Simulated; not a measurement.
# BH₄+ (singlet): wave-function methods side by side at a displaced geometry (v1), cc-pVTZ

Aim: climb from Hartree-Fock through coupled cluster for BH₄+ (singlet) at one geometry and basis, and see what each rung misses.

The runs use an electronic-structure code, Gaussian basis; cc-pVTZ, core rule «outside noble gas», up to 1 orbitals frozen.

Plan: UHF; CCSD(T) on RHF; BCCD(T) on RHF; CCSDT(Q) on RHF.

13 further runs of the same task are left out: 2 for a known fault of the program, 5 that didn't finish, 6 set aside as unsound or not needed.

### 1 The geometry

The geometry is a PBE0/def2-TZVP stationary point (not a proven minimum) with its atoms shifted at random (size 0.040 Å).

5 atoms, charge 1, spin multiplicity 1.

Atoms are counted from 1 here; the program's logs count them from 0.

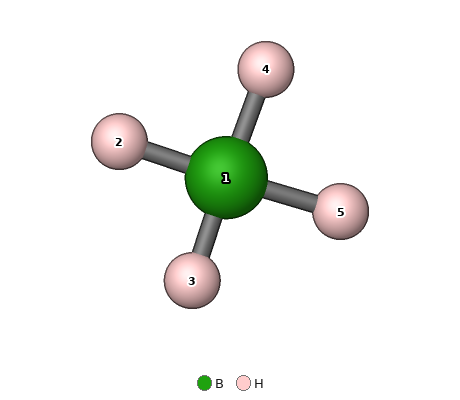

The structure; boron green, hydrogen pink; atoms are numbered from 1 in the order of the file.

In the tables R marks a restricted determinant and U an unrestricted one; energies count from the table's Hartree-Fock row.

### 2 UHF

Contents of in.yaml:

```yaml
crystal:
  periodic: [false, false, false]
  atoms:
    - {symbol: B, position_ang: [0.007292, -0.000266, 0.011160]}
    - {symbol: H, position_ang: [-0.009124, 0.845018, 0.849840]}
    - {symbol: H, position_ang: [0.033100, -0.807065, 0.818564]}
    - {symbol: H, position_ang: [-0.027031, 0.830055, -0.873975]}
    - {symbol: H, position_ang: [-0.075156, -0.865159, -0.914127]}
basis:
  gaussian: {orbitals: cc-pVTZ}
total_charge: 1
magnetization: {spin_polarized: true, initial_magnetization: 0}
hamiltonian: {xc: hf}
output: {orbitals: {seedname: orbitals}}
```

Launch:

```sh
$ dft run in.yaml --threads 1 --pin off --events-out ev --progress --plain --max-ram 2393MiB
```

Standard output:

```text
Functional definition: HF
  name "HF"
  cite "Fock, Z. Phys. 61, 126 (1930) doi:10.1007/BF01340294"
  parent pbe
  exchange = exact_x
  correlation = 0
493 factors; their error is unknown
mean field evaluation 1: about -722.2304 eV, gradient 9.0e0 eV
mean field evaluation 2: about -722.6984 eV, gradient 1.6e0 eV
mean field evaluation 4: about -722.7208 eV, gradient 2.6e-2 eV
mean field evaluation 8: about -722.7225 eV, gradient 1.2e-5 eV
mean field -722.72246469 eV, -26.5595606984 hartree, gradient 1.2e-5 eV, S^2 0.000000; 0 other end points of the search recorded, 0 dependent functions left out
reference -722.72246469 eV, -26.5595606984 hartree; 4, 4 occupied and 82, 82 virtual orbitals, 493 factors
Total energy: -722.72246469 eV, -26.5595606984 hartree
```

Wall time 0.39 s (1 thread of AMD EPYC, shared host).

From the report: ⟨S²⟩ of the determinant 0.000 (pure singlet: 0.00).

The unrestricted search falls back on the restricted solution.

### 3 CCSD(T) on RHF

in.yaml, as its differences from that of step 2:

```diff
@@ -11,4 +11,3 @@
 total_charge: 1
-magnetization: {spin_polarized: true, initial_magnetization: 0}
-hamiltonian: {xc: hf}
-output: {orbitals: {seedname: orbitals}}
+magnetization: {spin_polarized: false}
+correlation: {method: ccsd_t, electrons: outside_noble_gas}
```

The command is unchanged.

Standard output:

```text
Functional definition: HF
  name "HF"
  cite "Fock, Z. Phys. 61, 126 (1930) doi:10.1007/BF01340294"
  parent pbe
  exchange = exact_x
  correlation = 0
468 factors; integrals over basis functions are off by at most 1.3e-3 eV
mean field evaluation 1: about -722.2347 eV, gradient 1.3e1 eV
mean field evaluation 2: about -722.2312 eV, gradient 1.3e1 eV
mean field evaluation 4: about -722.7215 eV, gradient 4.9e-1 eV
mean field evaluation 8: about -722.7225 eV, gradient 9.8e-5 eV
mean field -722.72246388 eV, -26.5595606688 hartree, gradient 2.5e-6 eV, S^2 0.000000; 0 other end points of the search recorded, 0 dependent functions left out
1 core orbitals not correlated: weight in the atoms' cores, before any rotation towards them, 1.000 or more for the frozen orbitals, at most 0.000 for the correlated occupied ones
reference -722.72246388 eV, -26.5595606688 hartree; 3, 3 occupied and 82, 82 virtual orbitals, 468 factors
second order -3.53526606 eV of doubles, -0.00000000 eV of singles
cycle   1  -3.99140122 eV  change   -4.6e-1 eV  update   4.8e-2
cycle   2  -4.17453880 eV  change   -1.8e-1 eV  update   1.8e-2
cycle   3  -4.17823421 eV  change   -3.7e-3 eV  update   3.8e-3
cycle   4  -4.17902350 eV  change   -7.9e-4 eV  update   1.2e-3
cycle   5  -4.17887247 eV  change    1.5e-4 eV  update   3.0e-4
cycle   6  -4.17883618 eV  change    3.6e-5 eV  update   7.0e-5
cycle   7  -4.17887013 eV  change   -3.4e-5 eV  update   2.4e-5
cycle   8  -4.17886859 eV  change    1.5e-6 eV  update   7.4e-6
perturbative correction -0.10961486 eV, -0.0040282719 hartree
Total energy: -727.01094734 eV, -26.7171595289 hartree
```

Wall time 2 s (1 thread of AMD EPYC, shared host).

From the report: correlation -4.2885 eV; T1 0.007; largest double amplitude 0.10.

### 4 BCCD(T) on RHF

in.yaml, as its differences from that of step 3:

```diff
@@ -12,2 +12,2 @@
 magnetization: {spin_polarized: false}
-correlation: {method: ccsd_t, electrons: outside_noble_gas}
+correlation: {method: bccd_t, electrons: outside_noble_gas}
```

The command is unchanged.

Standard output:

```text
Functional definition: HF
  name "HF"
  cite "Fock, Z. Phys. 61, 126 (1930) doi:10.1007/BF01340294"
  parent pbe
  exchange = exact_x
  correlation = 0
468 factors; integrals over basis functions are off by at most 1.3e-3 eV
mean field evaluation 1: about -722.2347 eV, gradient 1.3e1 eV
mean field evaluation 2: about -722.2312 eV, gradient 1.3e1 eV
mean field evaluation 4: about -722.7215 eV, gradient 4.9e-1 eV
mean field evaluation 8: about -722.7225 eV, gradient 9.8e-5 eV
mean field -722.72246388 eV, -26.5595606688 hartree, gradient 2.5e-6 eV, S^2 0.000000; 0 other end points of the search recorded, 0 dependent functions left out
1 core orbitals not correlated: weight in the atoms' cores, before any rotation towards them, 1.000 or more for the frozen orbitals, at most 0.000 for the correlated occupied ones
reference -722.72246388 eV, -26.5595606688 hartree; 3, 3 occupied and 82, 82 virtual orbitals, 468 factors
second order -3.53526606 eV of doubles, -0.00000000 eV of singles
cycle   1  -3.99411399 eV  change   -4.6e-1 eV  update   4.8e-2
cycle   2  -4.17523076 eV  change   -1.8e-1 eV  update   1.8e-2
cycle   3  -4.17873411 eV  change   -3.5e-3 eV  update   3.9e-3
cycle   4  -4.17916508 eV  change   -4.3e-4 eV  update   1.2e-3
cycle   5  -4.17897941 eV  change    1.9e-4 eV  update   3.2e-4
cycle   6  -4.17892084 eV  change    5.9e-5 eV  update   8.1e-5
cycle   7  -4.17895019 eV  change   -2.9e-5 eV  update   3.0e-5
cycle   8  -4.17895147 eV  change   -1.3e-6 eV  update   9.3e-6
cycle   9  -4.17894843 eV  change    3.0e-6 eV  update   2.5e-6
perturbative correction -0.10969217 eV, -0.0040311131 hartree
Total energy: -727.01110448 eV, -26.7171653040 hartree
```

It took 2.8 s on 1 thread of AMD EPYC, shared host; peak memory 0.26 GiB.

From the report: correlation -4.2886 eV; largest double amplitude 0.10.

### 5 CCSDT(Q) on RHF

in.yaml, as its differences from that of step 4:

```diff
@@ -12,2 +12,2 @@
 magnetization: {spin_polarized: false}
-correlation: {method: bccd_t, electrons: outside_noble_gas}
+correlation: {method: ccsdt_q, electrons: outside_noble_gas}
```

Launched as before.

Standard output:

```text
Functional definition: HF
  name "HF"
  cite "Fock, Z. Phys. 61, 126 (1930) doi:10.1007/BF01340294"
  parent pbe
  exchange = exact_x
  correlation = 0
1105 factors; integrals over basis functions are off by at most 2.3e-7 eV
mean field evaluation 1: about -722.2344 eV, gradient 1.3e1 eV
mean field evaluation 2: about -722.2312 eV, gradient 1.3e1 eV
mean field evaluation 4: about -722.7215 eV, gradient 4.9e-1 eV
mean field evaluation 8: about -722.7225 eV, gradient 5.8e-5 eV
mean field -722.72246833 eV, -26.5595608321 hartree, gradient 2.6e-6 eV, S^2 0.000000; 0 other end points of the search recorded, 0 dependent functions left out
1 core orbitals not correlated: weight in the atoms' cores, before any rotation towards them, 1.000 or more for the frozen orbitals, at most 0.000 for the correlated occupied ones
reference -722.72246833 eV, -26.5595608321 hartree; 3, 3 occupied and 82, 82 virtual orbitals, 1105 factors
second order -3.53528520 eV of doubles, -0.00000000 eV of singles
cycle   1  -3.99137591 eV  change   -4.6e-1 eV  update   5.4e-2
cycle   2  -4.31649544 eV  change   -3.3e-1 eV  update   2.4e-2
cycle   3  -4.30407045 eV  change    1.2e-2 eV  update   5.6e-3
cycle   4  -4.30321560 eV  change    8.5e-4 eV  update   2.4e-3
cycle   5  -4.30481039 eV  change   -1.6e-3 eV  update   6.0e-4
cycle   6  -4.30416172 eV  change    6.5e-4 eV  update   2.3e-4
cycle   7  -4.30422089 eV  change   -5.9e-5 eV  update   5.6e-5
cycle   8  -4.30428057 eV  change   -6.0e-5 eV  update   2.0e-5
cycle   9  -4.30427663 eV  change    3.9e-6 eV  update   6.8e-6
cycle  10  -4.30426966 eV  change    7.0e-6 eV  update   1.9e-6
cycle  11  -4.30426989 eV  change   -2.3e-7 eV  update   6.0e-7
cycle  12  -4.30427077 eV  change   -8.8e-7 eV  update   2.4e-7
cycle  13  -4.30427094 eV  change   -1.7e-7 eV  update   7.9e-8
perturbative correction -0.00530791 eV, -0.0001950622 hartree
Total energy: -727.03204718 eV, -26.7179349338 hartree
```

Wall time 1.9 min (1 thread of AMD EPYC, shared host); peak memory 0.73 GiB.

From the report: correlation -4.3096 eV; T1 0.007; largest double amplitude 0.10.

### 6 The ladder

The yardstick is RCCSDT(Q), where the cluster series has nearly closed. Rows without a time come out of other runs: HF, MP2 and CCSD of CCSD(T), CCSDT of CCSDT(Q).

Differences are taken before rounding.

```csv
method,energy from the lowest RHF (kcal/mol),from RCCSDT(Q) (kcal/mol),time
RHF,0.00,+99.38,
RMP2,-81.53,+17.86,
RCCSD,-96.37,+3.01,
RCCSD(T),-98.89,+0.49,2 s
BCCD(T),-98.90,+0.48,2.8 s
RCCSDT,-99.26,+0.12,
RCCSDT(Q),-99.38,0,1.9 min
```

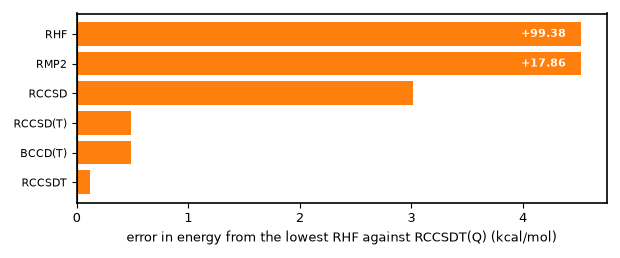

Error of each method against RCCSDT(Q). Bars with a number in them are cut short.

### 7 Outcome

```
                         quantity                      value
   RCCSDT(Q) below the RHF energy                 -4.3096 eV
              RMP2 from RCCSDT(Q)            +17.86 kcal/mol
             RCCSD from RCCSDT(Q)             +3.01 kcal/mol
          RCCSD(T) from RCCSDT(Q)             +0.49 kcal/mol
levels within 1 kcal/mol (43 meV)  RCCSD(T), BCCD(T), RCCSDT
                    T1 diagnostic                      0.007
```

RCCSD(T) lands +0.49 kcal/mol from the yardstick (0.5 % of the correlation energy). These misses are within one basis, not against nature.
